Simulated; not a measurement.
Single-point calculation of SrTiO3

SrTiO3 (10 atoms in the cell), computed with DFT PBEsol, scalar-relativistic, plane waves, PAW, PAW set soft_1, no spin polarisation.

The structure derives from an entry of the Crystallography Open Database. Figures and captions count atoms from 1; the log counts them from 0 in places.

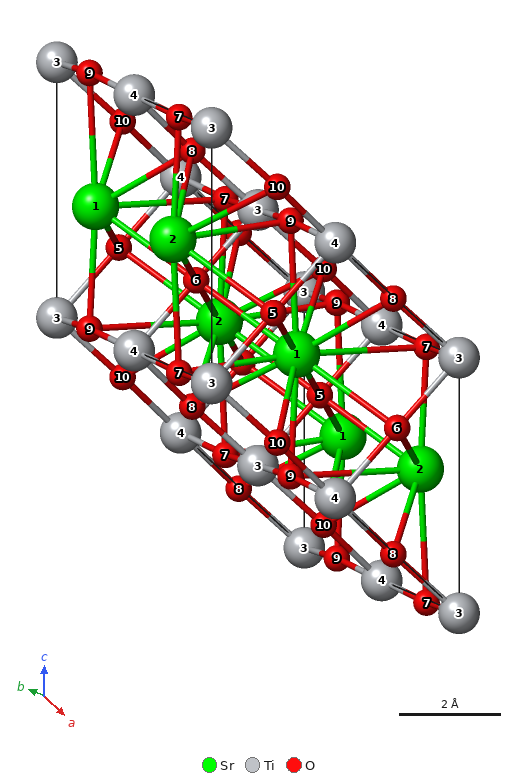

Fig. 1: The input geometry (ball-and-stick view of the cell 2 times as large as that of the calculation, set on its symmetry axes, seen slightly off an axis; atoms are numbered from 1 in the order of the input).

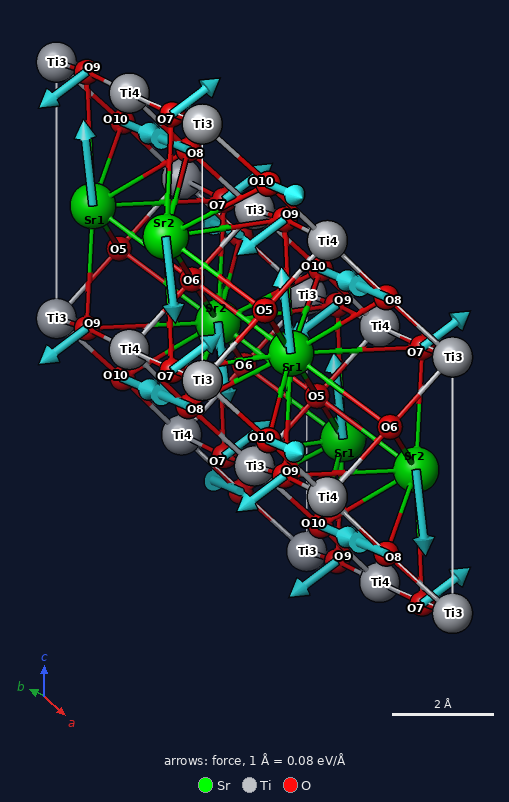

Fig. 2: Forces on the atoms as teal arrows (ball-and-stick view of the cell 2 times as large as that of the calculation, set on its symmetry axes, seen slightly off an axis; atoms are numbered from 1 in the order of the input); the smallest are left out. The largest act on Sr1, Sr2 (0.14 eV/Å); O8, O10 (0.14 eV/Å); O7, O9 (0.10 eV/Å). The geometry is not a stationary point of this energy.

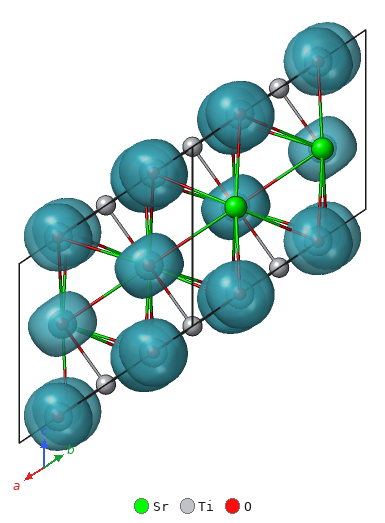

Fig. 3: Isosurface of the electron localisation function at 0.7 (cyan), seen along [110]. Core shells and regions of very low density are left out. Sticks mark near contacts. The outline is the cell set on symmetry axes. Values along the shortest contacts: Ti–O (1.87 Å): the ELF peaks at about 0.80 in the valence shell of O, 0.6 Å from its nucleus, and drops to about 0.20 between the two atoms. Sr–O (2.48 Å): the ELF is about 0.10 at the midpoint, as expected for a contact without a shared pair. Core electrons are frozen (PAW), so the fields are smoothed inside the atomic spheres.

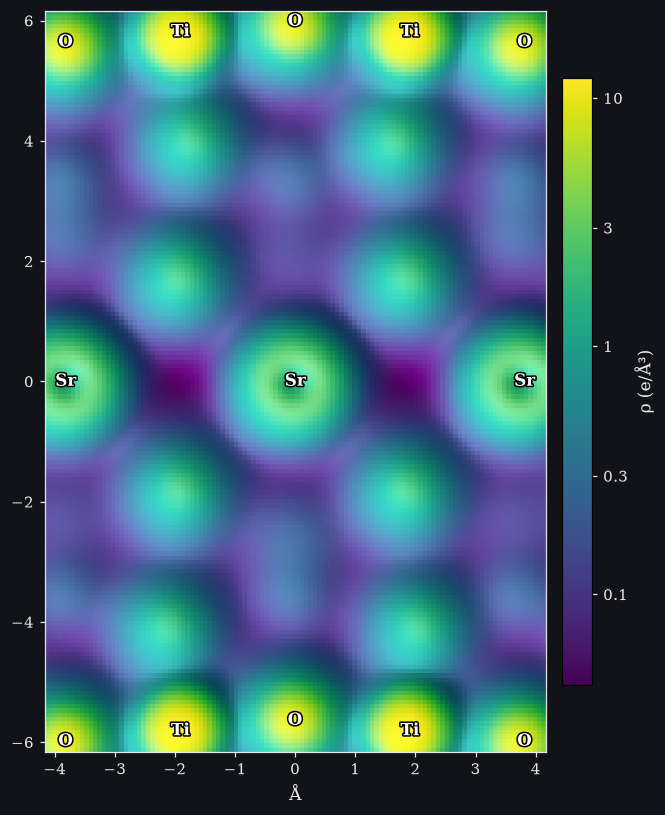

Fig. 4: Valence electron density on the (101) plane of the conventional cell. Ti–O (1.92 Å): the density is about 0.79 e/Å³ at the midpoint. Away from the nuclei the density in this plane falls to 0.04 e/Å³ at its lowest.

These pictures come from the run below.

### Input
```yaml
crystal:
  lattice:
    - [-2.750510894, 2.6462691575, 3.7870593398]
    - [2.6462691575, -2.750510894, 3.7870593398]
    - [2.6772439863, 2.6772439863, -3.8603262475]
  atoms:
    - { symbol: Sr, position: [0.75, 0.25, 0.5] }
    - { symbol: Sr, position: [0.25, 0.75, 0.5] }
    - { symbol: Ti, position: [0.0, 0.0, 0.0] }
    - { symbol: Ti, position: [0.5, 0.5, 0.0] }
    - { symbol: O, position: [0.25, 0.25, 0.0] }
    - { symbol: O, position: [0.75, 0.75, 0.0] }
    - { symbol: O, position: [0.7252818597, 0.2252818597, 0.9505637194] }
    - { symbol: O, position: [0.2252818597, 0.2747181403, 0.5] }
    - { symbol: O, position: [0.2747181403, 0.7747181403, 0.0494362806] }
    - { symbol: O, position: [0.7747181403, 0.7252818597, 0.5] }
basis:
  ecutwfc: 520.0
kpoints:
  mp_grid: { grid: [8, 8, 8] }
hamiltonian:
  xc: pbesol
  pseudopotentials: { kind: paw, paw: { folder: soft_1 } }
scf:
  occupations: { method: gaussian, width: 0.05 }
output:
  forces: true
  stress: true
  eigenvalues: true
  write_density: true
  write_potential: true
  elf: true
  volumetric_format: npy
```

Command:
```bash
dft run input.yaml --threads 4 --pin off --max-ram 8192MiB --backend cpu --events-out ev --progress --plain --runs-dir out
```

### The program's output
```
Warning: [file] the record states the generating functional pbe (its physics header spells it `PBE`), which answers neither for hamiltonian.xc's functional nor for the pbesol family's — results may be inconsistent (PPs are generated against a specific XC)
Warning: [file] the record states the generating functional pbe (its physics header spells it `PBE`), which answers neither for hamiltonian.xc's functional nor for the pbesol family's — results may be inconsistent (PPs are generated against a specific XC)
Warning: [file] the record states the generating functional pbe (its physics header spells it `PBE`), which answers neither for hamiltonian.xc's functional nor for the pbesol family's — results may be inconsistent (PPs are generated against a specific XC)
Engine: dft, aarch64-unknown-linux-gnu
Pseudopotentials: kind: paw
Pseudopotential: Sr, paw, valence charge 10, recommended cutoff 420 eV (normal), [file]
Pseudopotential: Ti, paw, valence charge 12, recommended cutoff 420 eV (normal), [file]
Pseudopotential: O, paw, valence charge 6, recommended cutoff 420 eV (normal), [file]
Functional definition: PBEsol
  exchange = pbesol_x
  correlation = pbesol_c
Crystal: 10 atoms, lattice volume = 107.263 Å³
Basis set: ecut = 520 eV, 2869 PW (Γ), exchange–correlation on 80×80×90 points (8 copies of the dense FFT grid, shifted against one another)
Bands: 50, of which v1, the nominal top of the filled ones, is band 40 counted from 1 (39 counted from 0)
Symmetry: 4 space group operations
Space group: C2/m (ITA 12), of the structure as read, at distance tolerance 4.8e-5 Å
k-points: 150 of 512
Non-local potential: Sr, projectors of the file, l = 0: 3, l = 1: 2, l = 2: 2
Non-local potential: Ti, projectors of the file, l = 0: 3, l = 1: 2, l = 2: 3, l = 3: 1
Non-local potential: O, projectors of the file, l = 0: 2, l = 1: 2, l = 2: 1
PAW form: soft (Blöchl's): semilocal exchange-correlation on the pseudo side does not see the compensation charge
PAW frozen core: Sr, regenerated for the run's functional, and the local potential with it (the file was generated under x = pbe(κ = 0.804, μ = 0.2195149727645171), c = pbe(β = 0.06672455060314922))
PAW frozen core: Ti, regenerated for the run's functional, and the local potential with it (the file was generated under x = pbe(κ = 0.804, μ = 0.2195149727645171), c = pbe(β = 0.06672455060314922))
PAW frozen core: O, regenerated for the run's functional, and the local potential with it (the file was generated under x = pbe(κ = 0.804, μ = 0.2195149727645171), c = pbe(β = 0.06672455060314922))
PAW one-centre angular grid: Sr, 110 points (default); XC on 64 Gauss nodes
PAW one-centre angular grid: Ti, 590 points (default); XC on 64 Gauss nodes
PAW one-centre angular grid: O, 110 points (default); XC on 64 Gauss nodes
Initial density: superposition of atomic densities (chi_scale 0.1, normalization cell, long waves kept (reshape's long-wave potential 0.00 eV rms))
Initial wavefunctions: pseudopotential atomic-orbital guess
Functional: x = pbesol(κ = 0.804, μ = 0.12345679012345678), c = pbesol(β = 0.046)
SCF iter   1: F=—  HF=-15314.204732 eV  |F-HF|=—  |Δ(HF+E_count)|=         —  Δρ=5.24e-2  dr2=2.60e0  ethr=3.10e-3  ⟨swp⟩=10.4  Hψ=37079  notcnv=0  defer=23
preconditioner: auto → Resta (q_TF=auto, 2.598 Å⁻¹)  ε∞=5.3  [insulator: Δε(μ)=2.268 eV  Ē_g=13.327 eV  σ=0.050 eV  W_gap=1.00  n_scr=26 (ndim 8)  ℏωp=27.8 eV  f_vac=0.000  D(μ)=0.00/eV (n_scr^D=0)  ε∞_Penn≈5.3]
SCF iter   2: F=—  HF=-15313.970994 eV  |F-HF|=—  |Δ(HF+E_count)|=   2.34e-1  Δρ=2.97e-2  dr2=9.62e-1  ethr=3.10e-3  ⟨swp⟩=2.2  Hψ=9809  notcnv=0  defer=554
SCF iter   3: F=—  HF=-15313.843090 eV  |F-HF|=—  |Δ(HF+E_count)|=   1.28e-1  Δρ=5.91e-3  dr2=2.01e-2  ethr=1.20e-3  ⟨swp⟩=2.7  Hψ=13790  notcnv=0  defer=557
SCF iter   4: F=—  HF=-15313.847598 eV  |F-HF|=—  |Δ(HF+E_count)|=   4.51e-3  Δρ=2.13e-3  dr2=3.06e-3  ethr=2.51e-5  ⟨swp⟩=2.7  Hψ=14324  notcnv=0  defer=560
SCF iter   5: F=—  HF=-15313.848336 eV  |F-HF|=—  |Δ(HF+E_count)|=   7.38e-4  Δρ=2.92e-4  dr2=6.80e-5  ethr=3.82e-6  ⟨swp⟩=2.0  Hψ=11734  notcnv=0  defer=560
SCF iter   6: F=—  HF=-15313.848546 eV  |F-HF|=—  |Δ(HF+E_count)|=   2.10e-4  Δρ=7.61e-5  dr2=6.87e-6  ethr=8.50e-8  ⟨swp⟩=2.0  Hψ=12682  notcnv=0  defer=560
SCF iter   7: F=—  HF=-15313.848548 eV  |F-HF|=—  |Δ(HF+E_count)|=   1.81e-6  Δρ=2.09e-5  dr2=4.29e-7  ethr=8.58e-9  ⟨swp⟩=2.1  Hψ=10059  notcnv=0  defer=560
SCF iter   8: F=-15313.848548 eV  HF=-15313.848548 eV  |F-HF|=3.55e-8  |Δ(HF+E_count)|=   5.32e-8  Δρ=8.29e-6  dr2=5.98e-8  ethr=1.25e-10  ⟨swp⟩=21.6  Hψ=69071  notcnv=0
SCF 1 converged in 8 iterations: F = -15313.848548 eV  dr2 = 5.98e-8
  greatest PAW one-centre occupation: 0.998 electrons in one spin orbital (limit 2), on the Ti atom at site 2 (counted from 0), in its partial waves of l = 0
SCF converged after 8 iterations
Free energy (F): -15313.848548 eV
Harris-Foulkes:  -15313.848548 eV  (|F-HF|=3.55e-8)
Internal energy: -15313.848548 eV  (E = F + TS)
E sigma→0 (E₀):  -15313.848548 eV
Fermi energy:    12.293118 eV
--- Per-component energies (eV) ---
  E_band       = -295.483006
  E_kinetic    = 2062.810687
  E_local      = -4622.096998  (includes V_loc(G=0)·N_el)
  E_nonlocal   = 906.080226
  E_hartree    = 1606.010871
  E_xc         = -1015.758475
  E_vxc        = -1163.289875  (∫ρ·V_xc dr)
  E_paw        = -8255.468107  (= ΣΔE_a)
  E_vpaw       = -691.006238  (= ΣTr[D̂ρ^β])
  E_aug_tail   = 0.001221  (compensation charges beyond the density's cutoff)
  E_ewald      = -5996.187166
  E_core_change = 0.759192  (= ΣΔE_core)
  E_smearing   = -0.000000  (= −TS)
  E_closure    = 0.000000  (closes the sum)
  Σ components = -15313.848548   (vs F -15313.848548, Δ=0.00e0)
--- Forces (eV/Å), atoms counted from 1 ---
  atom   1  Sr     0.07978681     0.07978681     0.09079437
  atom   2  Sr    -0.07978681    -0.07978681    -0.09079437
  atom   3  Ti     0.00000000     0.00000000     0.00000000
  atom   4  Ti     0.00000000     0.00000000     0.00000000
  atom   5  O     -0.00414762     0.00414762     0.00000000
  atom   6  O      0.00414762    -0.00414762    -0.00000000
  atom   7  O     -0.01606760    -0.01606760     0.09884193
  atom   8  O      0.10088610    -0.10088610    -0.00000000
  atom   9  O      0.01606760     0.01606760    -0.09884193
  atom  10  O     -0.10088610     0.10088610     0.00000000
  max |Σ_I F_I| component: 1.39e-17 eV/Å
--- Stress (GPa, compression-positive) ---
       21.108662       4.952113       3.768890
        4.952113      21.108662       3.768890
        3.768890       3.768890      21.385753
  P = ⅓ Tr σ = 21.2010 GPa (212.010 kbar)
--- Band table (eV; the first three rows and the last of 150) ---
  k-point 0: bands = ["-44.3810", "-44.3754", "-21.0009", "-20.9494", "-20.9161", "-20.8790", "-20.8476", "-20.8298", "-20.8253", "-20.7159", "-6.3692", "-5.4784", "-5.3057", "-4.8157", "-4.7721", "-4.6851", "-3.3811", "-3.3173", "-3.1261", "-2.9243", "-2.8799", "-2.8189", "6.4588", "6.6821", "6.9067", "7.2430", "7.2792", "7.5571", "8.3944", "8.3961", "8.6390", "9.8692", "9.9345", "10.0887", "10.9802", "11.0127", "11.0494", "11.1874", "11.1913", "11.2735", "13.2971", "13.3860", "13.4568", "16.0212", "16.3621", "16.4427", "16.5080", "16.6805", "16.9556", "17.2628"]
  k-point 1: bands = ["-44.3807", "-44.3758", "-20.9820", "-20.9503", "-20.9408", "-20.9169", "-20.8486", "-20.8243", "-20.7785", "-20.7219", "-6.3618", "-5.4799", "-5.2947", "-4.9662", "-4.8803", "-4.8331", "-3.2909", "-3.1421", "-2.9628", "-2.9048", "-2.8732", "-2.7035", "6.5826", "6.8950", "6.9582", "7.2588", "7.3243", "7.4722", "8.2453", "8.3678", "8.4795", "9.6226", "9.6894", "9.8542", "10.5364", "10.8955", "10.9234", "11.0007", "11.0737", "11.1976", "13.3666", "13.8090", "13.8485", "16.0538", "16.3244", "16.3280", "16.4946", "16.8814", "17.2885", "17.5579"]
  k-point 2: bands = ["-44.3798", "-44.3766", "-21.0235", "-20.9557", "-20.9326", "-20.9191", "-20.8470", "-20.8219", "-20.7365", "-20.7245", "-6.4437", "-5.4163", "-5.3283", "-5.2344", "-5.0915", "-5.0333", "-3.0691", "-2.8699", "-2.8527", "-2.7921", "-2.6215", "-2.4429", "6.5701", "6.8595", "6.8829", "7.5165", "7.5442", "7.7288", "7.9556", "8.3327", "8.3617", "9.1262", "9.1820", "9.3800", "9.6234", "10.5516", "10.5665", "10.7341", "10.7745", "11.1789", "13.4402", "14.6694", "14.7099", "15.8101", "15.9891", "16.2243", "16.4630", "17.7069", "18.1405", "18.3355"]
  k-point 149: bands = ["-44.3793", "-44.3770", "-21.0787", "-21.0080", "-20.9196", "-20.8696", "-20.8395", "-20.8198", "-20.7521", "-20.6671", "-6.7509", "-5.6819", "-5.3686", "-5.2814", "-5.2798", "-4.7657", "-2.8759", "-2.8099", "-2.7540", "-2.4437", "-2.3588", "-2.0674", "6.0944", "6.4781", "6.6816", "6.8236", "7.9369", "8.1018", "8.1549", "8.3695", "8.6545", "8.7160", "8.7604", "9.0459", "9.6601", "9.7160", "9.7321", "10.6682", "10.6985", "11.1562", "13.6021", "15.4255", "15.5418", "15.7012", "15.8568", "15.8947", "16.7260", "17.5500", "18.7976", "18.9951"]
```

### Results in brief

| quantity | value |
| --- | --- |
| outcome | converged |
| space group (tolerance 0.01 Å) | C2/m (12) |
| electrons treated | 80 |
| free energy | −15313.8485 eV |
| Fermi energy | 12.293 eV |
| gap on the k-point mesh | 2.01 eV |
| pressure | 21.20 GPa |
| largest force (length of the vector) | 0.145 eV/Å |
| hardware | 4 threads of Arm Neoverse N1, 98 GiB of memory available, shared host |
| wall time | 43 s (CPU time 2.8 min) |
| peak memory | 1 GiB |

The program warns: the PAW datasets were made with another functional. The cell is under a pressure of 21 GPa at this level, so it is not at its equilibrium volume.
